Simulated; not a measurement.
## V_N-Cd_Al (+2) in a 72-atom cell of AlN (P6_3mc)

Aim: the structure, spin and electronic states of V_N-Cd_Al in AlN (P6_3mc) with charge +2. The model is a cell of 72 host atoms with 1 site emptied and Cd put on another atom's site.

Method: plane-wave PAW DFT, r2SCAN; relaxation and single points of a defect supercell at fixed charge in a uniform background.

## Step 1: The starting structure

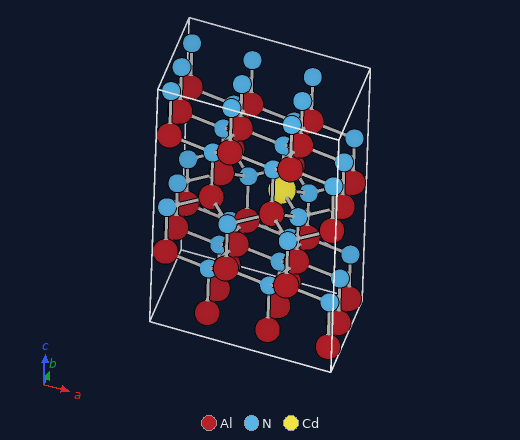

Start, viewed slightly off an axis; aluminium red, nitrogen blue, cadmium yellow.

The cell holds 71 atoms: 35 Al, 35 N and 1 Cd. Cell: a = 9.320 Å, b = 9.320 Å, c = 9.956 Å, α = 90.0°, β = 90.0°, γ = 120.0°. It derives from AlN (space group P6_3mc). Nearest the centre at fractional (0.667, 0.500, 0.470): Cd57 at 0.94 Å, Al33 at 2.37 Å, N63 at 2.37 Å, Al26 at 2.39 Å, N66 at 2.39 Å, N58 at 2.39 Å, Al34 at 2.39 Å, N59 at 2.92 Å. The cell carries charge +2.

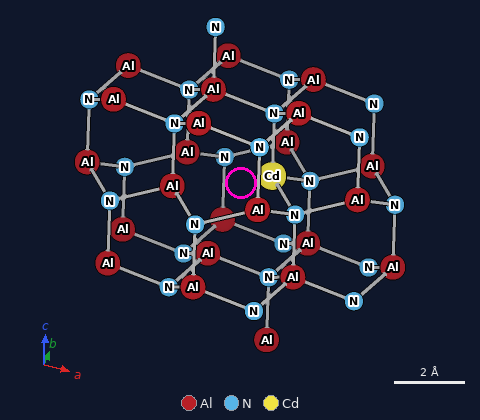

The atoms within 5 Å of the centre. A ring marks the centre wherever it is empty.

Structure file:

```xyz
71
Lattice="9.3196 0.0000 0.0000 -4.6598 8.0710 0.0000 0.0000 0.0000 9.9565" Properties=species:S:1:pos:R:3 pbc="T T T"
Al    1.5533    0.8968    2.4852
Al    0.0000    1.7936    4.9743
N     1.5533    0.8968    4.3848
N     0.0000    1.7936    1.8957
Al    1.5533    0.8968    7.4634
Al    0.0000    1.7936    9.9525
N     1.5533    0.8968    9.3631
N     0.0000    1.7936    6.8739
Al    0.0000    3.5871    2.4852
Al   -1.5533    4.4839    4.9743
N     0.0000    3.5871    4.3848
N    -1.5533    4.4839    1.8957
Al    0.0000    3.5871    7.4634
Al   -1.5533    4.4839    9.9525
N     0.0000    3.5871    9.3631
N    -1.5533    4.4839    6.8739
Al   -1.5533    6.2774    2.4852
Al   -3.1065    7.1742    4.9743
N    -1.5533    6.2774    4.3848
N    -3.1065    7.1742    1.8957
Al   -1.5533    6.2774    7.4634
Al   -3.1065    7.1742    9.9525
N    -1.5533    6.2774    9.3631
N    -3.1065    7.1742    6.8739
Al    4.6598    0.8968    2.4852
Al    3.1065    1.7936    4.9743
N     4.6598    0.8968    4.3848
N     3.1065    1.7936    1.8957
Al    4.6598    0.8968    7.4634
Al    3.1065    1.7936    9.9525
N     4.6598    0.8968    9.3631
N     3.1065    1.7936    6.8739
Al    3.1065    3.5871    2.4852
Al    1.5533    4.4839    4.9743
N     1.5533    4.4839    1.8957
Al    3.1065    3.5871    7.4634
Al    1.5533    4.4839    9.9525
N     3.1065    3.5871    9.3631
N     1.5533    4.4839    6.8739
Al    1.5533    6.2774    2.4852
Al    0.0000    7.1742    4.9743
N     1.5533    6.2774    4.3848
N     0.0000    7.1742    1.8957
Al    1.5533    6.2774    7.4634
Al    0.0000    7.1742    9.9525
N     1.5533    6.2774    9.3631
N     0.0000    7.1742    6.8739
Al    7.7663    0.8968    2.4852
Al    6.2130    1.7936    4.9743
N     7.7663    0.8968    4.3848
N     6.2130    1.7936    1.8957
Al    7.7663    0.8968    7.4634
Al    6.2130    1.7936    9.9525
N     7.7663    0.8968    9.3631
N     6.2130    1.7936    6.8739
Al    6.2130    3.5871    2.4852
Cd    4.6598    4.4839    4.9743
N     6.2130    3.5871    4.3848
N     4.6598    4.4839    1.8957
Al    6.2130    3.5871    7.4634
Al    4.6598    4.4839    9.9525
N     6.2130    3.5871    9.3631
N     4.6598    4.4839    6.8739
Al    4.6598    6.2774    2.4852
Al    3.1065    7.1742    4.9743
N     4.6598    6.2774    4.3848
N     3.1065    7.1742    1.8957
Al    4.6598    6.2774    7.4634
Al    3.1065    7.1742    9.9525
N     4.6598    6.2774    9.3631
N     3.1065    7.1742    6.8739
```

Screening for the image-charge correction: ε∞ = (4.49, 4.49, 4.72), ε0 = (8.15, 8.15, 9.65), computed on the host (DFPT, PBEsol, on the r2SCAN cell), and a cell off the functional's own equilibrium shifts the ionic part.

The cell's shortest repeat is 9.3 Å.

Spin is on, and the cell's moment is fixed at 2 μB.

## Step 2: Geometry, r2SCAN

Random displacements of about 0.05 Å break the site symmetry at the start, so that the relaxation can reach a distorted minimum if there is one. Forces are taken at one point at (¼, ¼, ¼). The cell holds 2 electrons fewer than the neutral one, with a uniform background that keeps it neutral on the whole. The moment is locked at 2 μB to get this spin state; other moments, where tried, are runs of their own.

Contents of qp2_M2.relax/input.yaml:

```yaml
crystal:
  lattice:
    - [3.10652185, 3.0e-08, 0.0]
    - [-1.55326095, 2.69032682, 0.0]
    - [0.0, 0.0, 4.97823886]
  atoms:
    - { symbol: Al, position: [0.66666667, 0.33333333, 0.49920333] }
    - { symbol: Al, position: [0.33333333, 0.66666667, 0.99920333] }
    - { symbol: "N", position: [0.66666667, 0.33333333, 0.88079667] }
    - { symbol: "N", position: [0.33333333, 0.66666667, 0.38079667] }
  supercell: [3, 3, 2]
  defects: [{ vacancy: 34 }, { substitution: { at: 57, symbol: Cd } }]
total_charge: 2
basis:
  ecutwfc: 500
  xc_grid: 2
hamiltonian:
  xc: r2scan
  pseudopotentials: { kind: paw, paw: { folder: soft_1 } }
kpoints:
  mp_grid: { grid: [1, 1, 1], shift: [0.25, 0.25, 0.25] }
magnetization:
  spin_polarized: true
  initial_magnetization: 2
  spin_locking: { lock_magnetization: hard }
scf:
  occupations: { method: fixed }
  max_iter: 80
output:
  forces: true
  charged_corrections:
    epsilon: [4.49, 4.49, 4.72]
    static_epsilon: [8.15, 8.15, 9.65]
    defect_position: [0.666667, 0.5, 0.47]
relax:
  f_tol: 0.02
  max_steps: 80
  random_displacement: { amplitude: 0.05, seed: 4001 }
checkpoint:
  write: "../qp2_M2.relax.run"
  compress: false
  write_wavefunctions: true
  write_every: 100000
```

Started as:

```console
$ dft run input.yaml --threads 8 --pin off --max-ram 15073MiB --backend cpu --events-out ev --progress --plain --runs-dir out
```

Numbers of over 12 decimals in the logs are rounded to 6 here.

Output:

```text
[... repeated set-up lines and file paths are left out, and long positions are rounded to six places ...]
Warning: This run holds its total moment fixed (magnetization.spin_locking.lock_magnetization: hard) and mixes its density by anderson or broyden (scf.mixing.algorithm, typed or taken by auto). [...]
Engine: dft, aarch64-unknown-linux-gnu
Pseudopotentials: kind: paw
Pseudopotential: Al, paw, valence charge 3, recommended cutoff 500 eV (meta_gga), soft_1/Al.paw
Pseudopotential: N, paw, valence charge 5, recommended cutoff 500 eV (meta_gga), soft_1/N.paw
Pseudopotential: Cd, paw, valence charge 20, recommended cutoff 500 eV (meta_gga), soft_1/Cd.paw
Functional definition: r2SCAN
  parameter k0 = 0.174
  parameter k1 = 0.065
  parameter a1 = 4.9479
  exchange = r2scan_x(k0 = k0, k1 = k1, a1 = a1)
  correlation = r2scan_c
Crystal: 71 atoms, lattice volume = 748.907 Å³
Basis set: ecut = 500 eV, 18913 PW (Γ), exchange–correlation on 144×144×150 points (8 copies of the dense FFT grid, shifted against one another)
Bands: 221, of which v1, the nominal top of the filled ones, is band 149 counted from 1 (148 counted from 0)
Symmetry: 1 space group operations
k-points: 1
Non-local potential: Al, projectors of the file, l = 0: 2, l = 1: 2, l = 2: 1
Non-local potential: N, projectors of the file, l = 0: 2, l = 1: 2, l = 2: 1
Non-local potential: Cd, projectors of the file, l = 0: 3, l = 1: 2, l = 2: 2, l = 3: 1
PAW form: soft (Blöchl's): semilocal exchange-correlation on the pseudo side does not see the compensation charge
PAW frozen core: Al, regenerated for the run's functional (the file was generated under x = pbe(κ = 0.804, μ = 0.219515), c = pbe(β = 0.066725))
PAW frozen core: N, regenerated for the run's functional (the file was generated under x = pbe(κ = 0.804, μ = 0.219515), c = pbe(β = 0.066725))
PAW frozen core: Cd, regenerated for the run's functional (the file was generated under x = pbe(κ = 0.804, μ = 0.219515), c = pbe(β = 0.066725))
PAW one-centre angular grid: Al, 302 points (default); XC on 160 Gauss nodes
PAW one-centre angular grid: N, 302 points (default); XC on 160 Gauss nodes
PAW one-centre angular grid: Cd, 590 points (default); XC on 160 Gauss nodes
Initial density: superposition of atomic densities (chi_scale 0.1, normalization cell, long waves kept (reshape's long-wave potential 0.59 eV rms))
Starting moments: Σ|m| = 2 μB on 71 of 71 sites
Initial wavefunctions: pseudopotential atomic-orbital guess
Functional: x = r2scan, c = r2scan; τ floored in thin density (d = 2e-4 eV/Å³)
SCF iter   1: F=—  HF=-40815.804583 eV  |F-HF|=—  |Δ(HF+E_count)|=         —  Δρ=7.05e-2 (↑7.05e-2 ↓7.01e-2)  dr2=1.89e2  dr2_τ=4.83e0  dr2_m=1.64e-1  M=2.000 μB ∫|m|=2.005 μB  β_m=1.20  ethr=3.10e-3  ⟨swp⟩=5.0  Hψ=1420  notcnv=0  defer=136
preconditioner: auto → Resta (q_TF=auto, 2.340 Å⁻¹)  ε∞=3.3  [insulator: Δε(μ)=0.062 eV  Ē_g=15.242 eV  n_scr=162 (ndim 8)  ℏωp=23.1 eV  f_vac=0.000  ε∞_Penn≈3.3]
spin=Collinear: Resta preconditioning applied to the charge; magnetization (m = ρ↑ − ρ↓) channel mixes plain (no charge-response kernel on spin).
SCF iter   2: F=—  HF=-40777.111589 eV  |F-HF|=—  |Δ(HF+E_count)|=    3.87e1  Δρ=3.60e-2 (↑3.60e-2 ↓3.56e-2)  dr2=5.13e1  dr2_τ=4.15e-1  dr2_m=2.11e-2  M=2.000 μB ∫|m|=2.196 μB  β_m=1.20  ethr=3.10e-3  ⟨swp⟩=3.0  Hψ=770  notcnv=0  defer=139  κ⁻¹=1.0e0(r=1)
SCF iter   3: F=—  HF=-40771.307432 eV  |F-HF|=—  |Δ(HF+E_count)|=    5.80e0  Δρ=2.01e-2 (↑1.76e-2 ↓2.01e-2)  dr2=6.75e0  dr2_τ=7.99e-2  dr2_m=1.52e-1  M=2.000 μB ∫|m|=2.333 μB  β_m=1.20  ethr=3.10e-3  ⟨swp⟩=3.0  Hψ=698  notcnv=0  defer=139  κ⁻¹=7.5e-2(r=2)
SCF iter   4: F=—  HF=-40771.771295 eV  |F-HF|=—  |Δ(HF+E_count)|=   4.64e-1  Δρ=1.32e-2 (↑1.32e-2 ↓1.31e-2)  dr2=3.00e0  dr2_τ=3.81e-2  dr2_m=2.89e-3  M=2.000 μB ∫|m|=2.246 μB  β_m=1.20  ethr=2.27e-3  ⟨swp⟩=2.0  Hψ=393  notcnv=0  defer=140  κ⁻¹=1.2e-2(r=3)
SCF iter   5: F=—  HF=-40772.060648 eV  |F-HF|=—  |Δ(HF+E_count)|=   2.89e-1  Δρ=5.75e-3 (↑5.16e-3 ↓5.75e-3)  dr2=5.60e-1  dr2_τ=8.33e-3  dr2_m=1.02e-2  M=2.000 μB ∫|m|=2.243 μB  β_m=1.20  ethr=1.01e-3  ⟨swp⟩=3.0  Hψ=683  notcnv=0  defer=140  κ⁻¹=1.9e-3(r=4)
SCF iter   6: F=—  HF=-40772.084434 eV  |F-HF|=—  |Δ(HF+E_count)|=   2.38e-2  Δρ=2.41e-3 (↑2.38e-3 ↓2.41e-3)  dr2=9.95e-2  dr2_τ=2.01e-3  dr2_m=1.21e-3  M=2.000 μB ∫|m|=2.233 μB  β_m=1.20  ethr=1.88e-4  ⟨swp⟩=2.0  Hψ=537  notcnv=0  defer=140  κ⁻¹=1.4e-3(r=5)
SCF iter   7: F=—  HF=-40772.105953 eV  |F-HF|=—  |Δ(HF+E_count)|=   2.15e-2  Δρ=7.86e-4 (↑6.99e-4 ↓7.86e-4)  dr2=1.07e-2  dr2_τ=2.09e-4  dr2_m=4.93e-4  M=2.000 μB ∫|m|=2.229 μB  β_m=1.20  ethr=3.34e-5  ⟨swp⟩=2.0  Hψ=531  notcnv=0  defer=140  κ⁻¹=9.6e-5(r=6)
SCF iter   8: F=—  HF=-40772.107405 eV  |F-HF|=—  |Δ(HF+E_count)|=   1.45e-3  Δρ=4.76e-4 (↑4.73e-4 ↓4.76e-4)  dr2=3.83e-3  dr2_τ=6.59e-5  dr2_m=2.15e-5  M=2.000 μB ∫|m|=2.225 μB  β_m=1.20  ethr=3.58e-6  ⟨swp⟩=2.0  Hψ=594  notcnv=0  defer=140  κ⁻¹=2.0e-5(r=7)
SCF iter   9: F=—  HF=-40772.107687 eV  |F-HF|=—  |Δ(HF+E_count)|=   2.82e-4  Δρ=2.22e-4 (↑2.00e-4 ↓2.22e-4)  dr2=8.16e-4  dr2_τ=1.25e-5  dr2_m=2.46e-5  M=2.000 μB ∫|m|=2.224 μB  β_m=1.20  ethr=1.28e-6  ⟨swp⟩=2.0  Hψ=630  notcnv=0  defer=140  κ⁻¹=3.0e-6(r=8)
SCF iter  10: F=—  HF=-40772.107892 eV  |F-HF|=—  |Δ(HF+E_count)|=   2.05e-4  Δρ=8.81e-5 (↑8.56e-5 ↓8.81e-5)  dr2=1.71e-4  dr2_τ=2.27e-6  dr2_m=1.90e-6  M=2.000 μB ∫|m|=2.223 μB  β_m=1.20  ethr=2.74e-7  ⟨swp⟩=2.0  Hψ=595  notcnv=0  defer=140  κ⁻¹=3.5e-6(r=8)
SCF iter  11: F=—  HF=-40772.107947 eV  |F-HF|=—  |Δ(HF+E_count)|=   5.58e-5  Δρ=3.14e-5 (↑3.00e-5 ↓3.14e-5)  dr2=2.57e-5  dr2_τ=3.52e-7  dr2_m=5.82e-7  M=2.000 μB ∫|m|=2.223 μB  β_m=1.20  ethr=5.74e-8  ⟨swp⟩=2.0  Hψ=565  notcnv=0  defer=140  κ⁻¹=6.1e-6(r=8)
SCF iter  12: F=-40772.107942 eV  HF=-40772.107947 eV  |F-HF|=4.94e-6  |Δ(HF+E_count)|=   1.14e-8  Δρ=1.98e-5 (↑1.94e-5 ↓1.98e-5)  dr2=9.52e-6  dr2_τ=1.31e-7  dr2_m=3.28e-8  M=2.000 μB ∫|m|=2.223 μB  ethr=3.36e-9  ⟨swp⟩=3.0  Hψ=1038  notcnv=0
SCF 1 converged in 12 iterations: F = -40772.107942 eV  dr2 = 9.52e-6
  greatest PAW one-centre occupation: 1.002 electrons in one spin orbital (limit 2), on the Cd atom at site 56 (counted from 0), in its partial waves of l = 0
relax step   1: F+E_penalty+E_count = -40772.10794238 eV  Δ(F+E_penalty+E_count) = +0.000e0 eV  max|allowed force component| = 5.513e0 eV/Å  Δτ_max = 0.0000 Å  (12 SCF iters, dr2 threshold 1.00e-5 eV, accepted)
[... the SCF cycles and remarks between the steps are left out from here to the last step ...]
[...]
SCF iter   5: F=—  HF=-40777.193926 eV  |F-HF|=—  |Δ(HF+E_count)|=   5.44e-4  Δρ=3.01e-5 (↑2.36e-5 ↓3.01e-5)  dr2=1.54e-5  dr2_τ=2.44e-7  dr2_m=1.03e-6  M=2.000 μB ∫|m|=2.226 μB  β_m=1.20  ethr=3.17e-8  ⟨swp⟩=2.0  Hψ=605  notcnv=0  defer=135  κ⁻¹=1.7e-3(r=4)
SCF iter   6: F=—  HF=-40777.193929 eV  |F-HF|=—  |Δ(HF+E_count)|=   2.46e-6  Δρ=1.50e-5 (↑1.40e-5 ↓1.50e-5)  dr2=4.40e-6  dr2_τ=3.88e-8  dr2_m=7.72e-8  M=2.000 μB ∫|m|=2.226 μB  β_m=1.20  ethr=5.18e-9  ⟨swp⟩=2.0  Hψ=580  notcnv=0  defer=135  κ⁻¹=4.9e-4(r=5)
SCF iter   7: F=—  HF=-40777.193929 eV  |F-HF|=—  |Δ(HF+E_count)|=   4.18e-7  Δρ=8.27e-6 (↑7.41e-6 ↓8.27e-6)  dr2=1.30e-6  dr2_τ=1.23e-8  dr2_m=1.93e-8  M=2.000 μB ∫|m|=2.226 μB  β_m=1.20  ethr=1.48e-9  ⟨swp⟩=2.0  Hψ=559  notcnv=0  defer=135  κ⁻¹=2.0e-4(r=6)
SCF iter   8: F=—  HF=-40777.193929 eV  |F-HF|=—  |Δ(HF+E_count)|=   1.35e-7  Δρ=3.64e-6 (↑3.26e-6 ↓3.64e-6)  dr2=1.95e-7  dr2_τ=5.28e-9  dr2_m=1.98e-8  M=2.000 μB ∫|m|=2.226 μB  β_m=1.20  ethr=4.36e-10  ⟨swp⟩=2.0  Hψ=603  notcnv=0  defer=135  κ⁻¹=7.4e-5(r=7)
SCF iter   9: F=—  HF=-40777.193929 eV  |F-HF|=—  |Δ(HF+E_count)|=   7.93e-8  Δρ=2.63e-6 (↑1.90e-6 ↓2.63e-6)  dr2=1.07e-7  dr2_τ=1.56e-9  dr2_m=7.04e-9  M=2.000 μB ∫|m|=2.226 μB  β_m=1.20  ethr=3.36e-11  ⟨swp⟩=3.0  Hψ=1011  notcnv=0  κ⁻¹=8.9e-6(r=8)
SCF iter  10: F=—  HF=-40777.193929 eV  |F-HF|=—  |Δ(HF+E_count)|=   2.97e-8  Δρ=1.43e-6 (↑9.37e-7 ↓1.43e-6)  dr2=2.48e-8  dr2_τ=5.68e-10  dr2_m=2.39e-9  M=2.000 μB ∫|m|=2.226 μB  β_m=1.20  ethr=3.36e-11  ⟨swp⟩=3.0  Hψ=1008  notcnv=0  κ⁻¹=1.8e-5(r=8)
SCF iter  11: F=-40777.193929 eV  HF=-40777.193929 eV  |F-HF|=1.38e-10  |Δ(HF+E_count)|=   1.09e-8  Δρ=8.87e-7 (↑5.80e-7 ↓8.87e-7)  dr2=1.16e-8  dr2_τ=1.89e-10  dr2_m=9.30e-10  M=2.000 μB ∫|m|=2.226 μB  ethr=8.33e-12  ⟨swp⟩=3.0  Hψ=827  notcnv=0
SCF 10 converged in 11 iterations: F = -40777.193929 eV  dr2 = 1.16e-8
relax step  10: F+E_penalty+E_count = -40777.19392927 eV  Δ(F+E_penalty+E_count) = -9.984e-4 eV  max|allowed force component| = 1.243e-2 eV/Å  Δτ_max = 0.0052 Å  (11 SCF iters, accepted)
NSCF: frozen V_eff on 1 k-points
the band table was solved once a step of the walk had ended and its energy, with any forces and stress, was formed, with the checks that follow a solve (2328 applications of the Hamiltonian). They found nothing against the state; [...]
iter 1 solved again at ethr=3.89e-12 eV; its pass at ethr=3.10e-3 eV (dr2=1.16e-8 eV) is discarded
SCF iter   1: F=—  HF=-40777.193929 eV  |F-HF|=—  |Δ(HF+E_count)|=         —  Δρ=8.87e-7 (↑5.79e-7 ↓8.87e-7)  dr2=1.16e-8  dr2_τ=1.89e-10  dr2_m=9.30e-10  M=2.000 μB ∫|m|=2.226 μB  β_m=1.20  ethr=3.89e-12  ⟨swp⟩=1.0  Hψ=1234  notcnv=0
SCF iter   2: F=-40777.193929 eV  HF=-40777.193929 eV  |F-HF|=5.46e-10  |Δ(HF+E_count)|=   2.42e-9  Δρ=5.72e-7 (↑4.32e-7 ↓5.72e-7)  dr2=6.96e-9  dr2_τ=4.98e-11  dr2_m=1.36e-10  M=2.000 μB ∫|m|=2.226 μB  ethr=3.89e-12  ⟨swp⟩=2.0  Hψ=748  notcnv=0
SCF 11 converged in 2 iterations: F = -40777.193929 eV  dr2 = 6.96e-9
NSCF: frozen V_eff on 1 k-points
the band table was solved once a step of the walk had ended and its energy, with any forces and stress, was formed, with the checks that follow a solve (1564 applications of the Hamiltonian). They found nothing against the state; [...]
SCF converged after 2 iterations
Stability not checked: this state was not tested for a lower state beside it, because the mixer in use, unlike msr1, does not test its closes by its own steps (another_mixer; see scf.mixing.algorithm and scf.lower_state_search)
Magnetization: 2.0000 μB (150.0000 up, 148.0000 down)
Absolute magnetization: 2.2352 μB (∫|ρ↑−ρ↓|, with the PAW one-centre terms)
Spin contamination: 0.0114 ħ² per cell (⟨S²⟩ above its minimum at these occupations)
Per-site moments (μB) at R_I (Å): [(-0.000125638, 0.773623), (-9.206274608117656e-5, 0.775617), (0.040892, 0.753923), [... 68 left out ...]
Free energy (F): -40777.193929 eV
Harris-Foulkes:  -40777.193929 eV  (|F-HF|=5.46e-10)
Internal energy: -40777.193929 eV  (E = F + TS)
E sigma→0 (E₀):  -40777.193929 eV
Fermi energy:    7.491051 (↑ 7.492171, ↓ 7.169603) eV
--- Per-component energies (eV) ---
  E_band       = -95.892726
  E_kinetic    = 5937.499472
  E_local      = -11976.864776  (includes V_loc(G=0)·N_el)
  E_nonlocal   = 1647.381687
  E_hartree    = 4908.030657
  E_xc         = -3500.821453
  E_vxc        = -4317.345439  (∫ρ·V_xc dr)
  E_paw        = -25293.204005  (= ΣΔE_a)
  E_vpaw       = -1436.408086  (= ΣTr[D̂ρ^β])
  E_aug_tail   = 0.000355  (compensation charges beyond the density's cutoff)
  E_vtau       = 233.782530  (kinetic-family band-sum trace: ∫τ·v_τ [+ j·A + Jᵃ·Aᵃ] dr)
  E_ewald      = -12495.512551
  E_core_change = -3.703316  (= ΣΔE_core)
  E_smearing   = -0.000000  (= −TS)
  E_closure    = 0.000000  (closes the sum)
  E_deformation_potential = 34.599985  (in the stress; not in F)
  Σ components = -40777.193929   (vs F -40777.193929, Δ=0.00e0)
--- Forces (eV/Å), atoms counted from 1 ---
  atom   1  Al     0.00018775    -0.00206139    -0.00105594
  atom   2  Al     0.00143682    -0.00113806    -0.00328022
  [... 23 atoms left out ...]
  atom  26  Al     0.00041700    -0.00021698    -0.00117631
  [... 6 atoms left out ...]
  atom  33  Al     0.00063838     0.00061661     0.00758001
  atom  34  Al     0.00210057     0.00162514    -0.00009288
  [... 1 atom left out ...]
  atom  36  Al     0.00041134    -0.00048362     0.00547719
  [... 20 atoms left out ...]
  atom  57  Cd     0.00188757     0.00647848     0.00152885
  atom  58  N      0.00658002    -0.00499946    -0.00259237
  atom  59  N     -0.00467470    -0.00223301    -0.00647789
  [... 3 atoms left out ...]
  atom  63  N     -0.00042624    -0.00157138    -0.00930908
  atom  64  Al    -0.00402108    -0.00118895     0.00751342
  [... 1 atom left out ...]
  atom  66  N     -0.01107729    -0.00235091     0.00098474
  [... 5 atoms left out ...]
  max |Σ_I F_I| component: 2.15e-2 eV/Å
--- Charged-cell corrections in eV (Makov–Payne, q = +2.000 e, ε = [8.150, 8.150, 9.650]) ---
  F (periodic)     = -40777.193929  (uncorrected; the corrections below are reported, never added to it)
  E_corr1          = +1.051110  (monopole, q²α_M/2ε̄L, of the cell on which ε is isotropic)
  F Makov-Payne    = -40776.142819  (F + E_corr1; no measured alignment; for a localised charge, not one spread in a band: unchecked)
  no potential alignment in this run, which stands beside a crystal: run the host's input off dft write-host-input, and read the two finished runs by dft place-levels (neither reads a slab, a wire or a sheet, whose cell leaves a vacuum)
--- Band table (eV) ---
  k-point 0 ↑: bands = ["-96.8052", "-56.9962", "-56.9511", "-56.8983", [... 213 left out ...] "17.9418", "17.9992", "18.0851", "18.1082"]
  k-point 0 ↓: bands = ["-96.7359", "-56.9116", "-56.8878", "-56.8551", [... 213 left out ...] "17.9641", "18.0289", "18.1196", "18.1372"]
--- Relaxed structure (10 steps of the walk, 8 accepted, 0 SCFs on fresh bases) ---
  F+E_penalty+E_count = -40777.19392927 eV   max|allowed force component| = 1.243e-2 eV/Å
  atoms:
    - { symbol: Al, position: [0.222208, 0.111038, 0.249863] }
    - { symbol: Al, position: [0.111082, 0.221708, 0.500337] }
    [... 23 atoms left out ...]
    - { symbol: Al, position: [0.434425, 0.198982, 0.508519] }
    [... 6 atoms left out ...]
    - { symbol: Al, position: [0.556639, 0.444465, 0.196503] }
    - { symbol: Al, position: [0.435055, 0.567608, 0.508495] }
    [... 1 atom left out ...]
    - { symbol: Al, position: [0.551257, 0.442205, 0.758910] }
    [... 20 atoms left out ...]
    - { symbol: Cd, position: [0.737902, 0.534272, 0.485328] }
    - { symbol: N, position: [0.895412, 0.432781, 0.435484] }
    - { symbol: N, position: [0.783144, 0.557353, 0.190057] }
    [... 3 atoms left out ...]
    - { symbol: N, position: [0.776959, 0.555236, 0.713354] }
    - { symbol: Al, position: [0.891340, 0.781924, 0.246765] }
    [... 1 atom left out ...]
    - { symbol: N, position: [0.895252, 0.796220, 0.435460] }
    [... 5 atoms left out ...]
```

Run time: 2.4 min. Hardware: 8 threads of Arm Neoverse V2, shared host; peak memory 2.8 GiB.

[end of part 1 of 2]

[Logs are printed without paths, hosts, clocks, repeated set-up lines and the standing remarks that a program may print on its own settings, such as how far it seeks lower states.]

[Hosts, paths, dates, database ids (printed as entryN), source tags and the programs' standing remarks are cut or masked in the printed files.]

[A defect's name tells the site on which it was built; relaxed atoms can leave that site.]

[For some hosts the program warned that the k-mesh of the response run may be too coarse for force constants and the static dielectric constant; such warnings are not shown here.]
